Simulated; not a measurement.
Al2Ru (charge −0.1): single-point calculation

System: Al2Ru (Fddd, 6 atoms in the cell, total charge −0.1).
Method: DFT PBE, scalar-relativistic, plane waves, PAW, no spin polarisation.

The structure derives from a Materials Project entry.

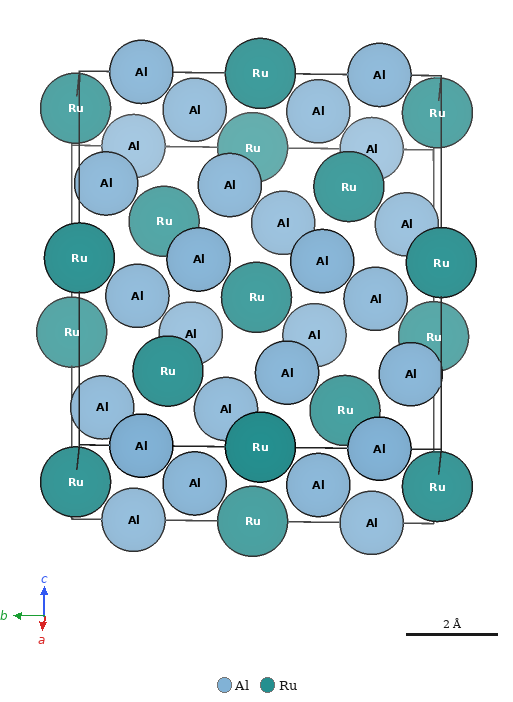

**Figure 1.** The structure (spheres-only view of the cell 4 times as large as that of the calculation, set on its symmetry axes, seen at an oblique angle).

## The input
```yaml
crystal:
  lattice:
    - [2.3524746913, 3.9898374997, 0.0]
    - [2.3524746913, -3.9898374997, 0.0]
    - [-2.3524746913, 0.0, -4.3915250777]
  atoms:
    - { symbol: Al, position: [0.07906103, 0.92093897, 0.5] }
    - { symbol: Al, position: [0.42093897, 0.57906103, 0.5] }
    - { symbol: Al, position: [0.17093897, 0.82906103, 0.0] }
    - { symbol: Al, position: [0.82906103, 0.17093897, 0.0] }
    - { symbol: Ru, position: [0.75, 0.25, 0.5] }
    - { symbol: Ru, position: [0.5, 0.5, 0.0] }
total_charge: -0.1
basis:
  ecutwfc: 500
  fft_grid_basis: typed
kpoints:
  mp_grid: { grid: [10, 10, 10] }
hamiltonian:
  xc: pbe
  pseudopotentials: { kind: paw }
scf:
  occupations: { method: gaussian, width: 0.05 }
output:
  forces: true
  stress: true
  eigenvalues: true
  bader: true
  write_density: true
  volumetric_format: npy
```

Command:
```bash
dft run input.yaml --threads 2 --pin off --max-ram 4096MiB --backend cpu --events-out ev --progress --plain --runs-dir out
```

## Output
```
Engine: dft, aarch64-unknown-linux-gnu
Pseudopotentials: kind: paw
Pseudopotential: Al, paw, valence charge 3, recommended cutoff 420 eV (normal), Al.paw
Pseudopotential: Ru, paw, valence charge 16, recommended cutoff 420 eV (normal), Ru.paw
Functional definition: PBE
  parameter kappa = 0.804
  parameter beta = 0.06672455060314922
  exchange = pbe_x(kappa = kappa, mu = beta*pi^2/3)
  correlation = pbe_c(beta = beta)
Crystal: 6 atoms, lattice volume = 82.438 Å³
Basis set: ecut = 500 eV, 2075 PW (Γ), exchange–correlation on 72×72×80 points (8 copies of the dense FFT grid, shifted against one another)
Bands: 29, of which v1, the nominal top of the filled ones, is band 22 counted from 1 (21 counted from 0)
Symmetry: 8 space group operations
Space group: Fddd (ITA 70), of the structure as read, at distance tolerance 4.4e-5 Å
k-points: 171 of 1000
Non-local potential: Al, projectors of the file, l = 0: 2, l = 1: 2, l = 2: 1
Non-local potential: Ru, projectors of the file, l = 0: 3, l = 1: 2, l = 2: 2, l = 3: 1
PAW form: soft (Blöchl's): semilocal exchange-correlation on the pseudo side does not see the compensation charge
PAW one-centre angular grid: Al, 110 points (default); XC on 64 Gauss nodes
PAW one-centre angular grid: Ru, 590 points (default); XC on 64 Gauss nodes
Initial density: superposition of atomic densities (neutral atoms scaled as one to the charged cell's electrons: chi_scale 0, normalization atom), corrected by the library's trained network
Initial wavefunctions: pseudopotential atomic-orbital guess
Functional: x = pbe(κ = 0.804, μ = 0.2195149727645171), c = pbe(β = 0.06672455060314922)
SCF iter   1: F=—  HF=-13910.136647 eV  |F-HF|=—  |Δ(HF+E_count)|=         —  Δρ=1.43e-2  dr2=2.67e-1  ethr=1.77e-3  ⟨swp⟩=7.3  Hψ=23862  notcnv=0  defer=8
preconditioner: auto → Kerker (q_TF=auto, 2.458 Å⁻¹)  [metal: Δε(μ)=0.009 eV  Ē_g=6.906 eV  σ=0.050 eV  W_gap=0.11  n_scr=16 (ndim 8)  ℏωp=21.7 eV  f_vac=0.000  D(μ)=1.18/eV (n_scr^D=4)]
SCF iter   2: F=—  HF=-13910.100206 eV  |F-HF|=—  |Δ(HF+E_count)|=   3.64e-2  Δρ=5.63e-3  dr2=4.67e-2  ethr=6.05e-4  ⟨swp⟩=2.0  Hψ=7163  notcnv=0  defer=214
SCF iter   3: F=—  HF=-13910.093688 eV  |F-HF|=—  |Δ(HF+E_count)|=   6.52e-3  Δρ=1.07e-3  dr2=1.01e-3  ethr=1.06e-4  ⟨swp⟩=2.0  Hψ=6807  notcnv=0  defer=284
SCF iter   4: F=—  HF=-13910.093517 eV  |F-HF|=—  |Δ(HF+E_count)|=   1.70e-4  Δρ=1.60e-4  dr2=3.56e-5  ethr=2.30e-6  ⟨swp⟩=2.7  Hψ=8612  notcnv=0  defer=284
SCF iter   5: F=—  HF=-13910.093502 eV  |F-HF|=—  |Δ(HF+E_count)|=   1.52e-5  Δρ=3.34e-5  dr2=9.44e-7  ethr=8.07e-8  ⟨swp⟩=2.4  Hψ=8259  notcnv=0  defer=284
SCF iter   6: F=—  HF=-13910.093502 eV  |F-HF|=—  |Δ(HF+E_count)|=   2.57e-7  Δρ=1.18e-5  dr2=1.31e-7  ethr=2.27e-10  ⟨swp⟩=8.9  Hψ=23025  notcnv=0
SCF iter   7: F=-13910.093502 eV  HF=-13910.093502 eV  |F-HF|=1.68e-9  |Δ(HF+E_count)|=   1.84e-8  Δρ=1.96e-6  dr2=2.81e-9  ethr=2.27e-10  ⟨swp⟩=3.7  Hψ=13544  notcnv=0
SCF 1 converged in 7 iterations: F = -13910.093502 eV  dr2 = 2.81e-9
  greatest PAW one-centre occupation: 0.998 electrons in one spin orbital (limit 2), on the Ru atom at site 5 (counted from 0), in its partial waves of l = 0
```

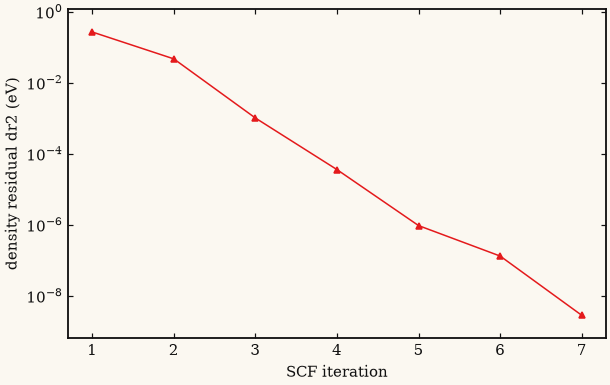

**Figure 2.** Convergence of the self-consistent field: density residual dr2 against the SCF iteration. The residual falls at every step.

```
SCF converged after 7 iterations
Free energy (F): -13910.093502 eV
Harris-Foulkes:  -13910.093502 eV  (|F-HF|=1.68e-9)
Internal energy: -13910.092069 eV  (E = F + TS)
E sigma→0 (E₀):  -13910.092785 eV
Entropy (-TS):   -0.001433 eV (-0.239 meV/atom)
Fermi energy:    14.454936 eV
--- Per-component energies (eV) ---
  E_band       = -284.668188
  E_kinetic    = 1135.937846
  E_local      = -4204.676240  (includes V_loc(G=0)·N_el)
  E_nonlocal   = 729.557900
  E_hartree    = 1559.332501
  E_xc         = -546.934591
  E_vxc        = -603.291047  (∫ρ·V_xc dr)
  E_paw        = -8793.401842  (= ΣΔE_a)
  E_vpaw       = -460.858572  (= ΣTr[D̂ρ^β])
  E_aug_tail   = 0.000178  (compensation charges beyond the density's cutoff)
  E_ewald      = -3789.907819
  E_smearing   = -0.001433  (= −TS)
  E_closure    = -0.000000  (closes the sum)
  E_deformation_potential = -2.228763  (in the stress; not in F)
  Σ components = -13910.093502   (vs F -13910.093502, Δ=0.00e0)
--- Forces (eV/Å), atoms counted from 1 ---
  atom   1  Al     0.00000000     0.03435238     0.00000000
  atom   2  Al    -0.00000000    -0.03435238     0.00000000
  atom   3  Al    -0.00000000    -0.03435238    -0.00000000
  atom   4  Al     0.00000000     0.03435238     0.00000000
  atom   5  Ru     0.00000000     0.00000000     0.00000000
  atom   6  Ru     0.00000000     0.00000000     0.00000000
  max |Σ_I F_I| component: 1.39e-17 eV/Å
--- Stress (GPa, compression-positive) ---
        2.855877       0.000000       0.000000
        0.000000       3.187757       0.000000
        0.000000       0.000000       3.036866
  P = ⅓ Tr σ = 3.0268 GPa (30.268 kbar)
--- Band table (eV; the first three rows and the last of 171) ---
  k-point 0: bands = ["-58.3479", "-58.3353", "-28.4806", "-28.3975", "-28.3951", "-28.3645", "-28.3530", "-28.3303", "3.1258", "7.9530", "9.5187", "9.5518", "10.0557", "10.5358", "10.7371", "10.8043", "10.9169", "11.2369", "12.2010", "12.9626", "12.9645", "14.1669", "15.8774", "16.4676", "16.5517", "16.7754", "16.9570", "17.6123", "17.7059"]
  k-point 1: bands = ["-58.3476", "-58.3356", "-28.4786", "-28.3973", "-28.3972", "-28.3660", "-28.3520", "-28.3301", "3.2088", "7.7734", "9.1203", "9.8290", "10.1593", "10.5867", "10.6242", "10.9896", "11.0130", "11.1455", "11.9812", "12.8818", "13.2203", "14.0166", "16.0869", "16.1499", "16.3697", "16.9679", "17.1833", "17.6204", "18.1621"]
  k-point 2: bands = ["-58.3467", "-58.3365", "-28.4729", "-28.4037", "-28.3962", "-28.3702", "-28.3491", "-28.3300", "3.4549", "7.2488", "9.0629", "9.4707", "10.3166", "10.5527", "10.7298", "11.0619", "11.2746", "11.4275", "11.6437", "12.7223", "13.5986", "13.6344", "15.6208", "16.2496", "16.5052", "16.9356", "17.7242", "18.2007", "18.2104"]
  k-point 170: bands = ["-58.3415", "-58.3415", "-28.4632", "-28.4632", "-28.3594", "-28.3594", "-28.3411", "-28.3411", "6.8175", "6.8175", "7.3241", "7.3241", "9.5481", "9.5481", "11.3066", "11.3066", "11.3570", "11.3570", "11.6984", "11.6984", "12.9417", "12.9417", "14.5496", "14.5496", "18.8079", "18.8079", "18.9825", "18.9825", "20.3317"]
--- Bader charges: 6 sites ---
  site symbol  charge [e]  shift [e]
     0     Al      1.5761     0.0001
     1     Al      1.5761     0.0001
     2     Al      1.5760     0.0001
     3     Al      1.5761     0.0001
     4     Ru     -3.2021     0.0003
     5     Ru     -3.2021     0.0003
  estimated error of the sums over rays = 7.1e-4 e
```

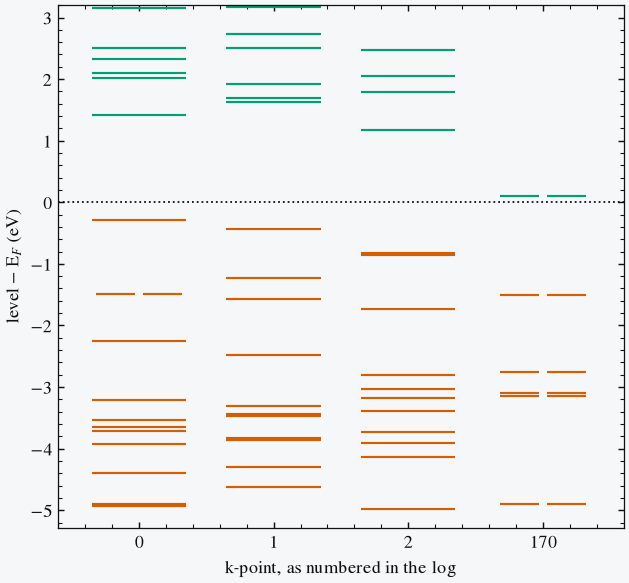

**Figure 3.** Kohn–Sham levels near the Fermi level (dotted) at the few k-points that the log prints; levels within 0.02 eV of each other stand side by side. The system is metallic on the full mesh.

## Results in brief

```csv
quantity,value
outcome,converged
space group (tolerance 0.01 Å),Fddd (70)
electrons treated,44.100
free energy,−13910.0935 eV
Fermi energy,14.455 eV
gap on the k-point mesh,none (metallic)
pressure,3.03 GPa
largest force (length of the vector),0.034 eV/Å
hardware,"2 threads of Arm Neoverse N1, 98 GiB of memory available, shared host"
wall time,79 s (CPU time 2.6 min)
peak memory,0.62 GiB
```
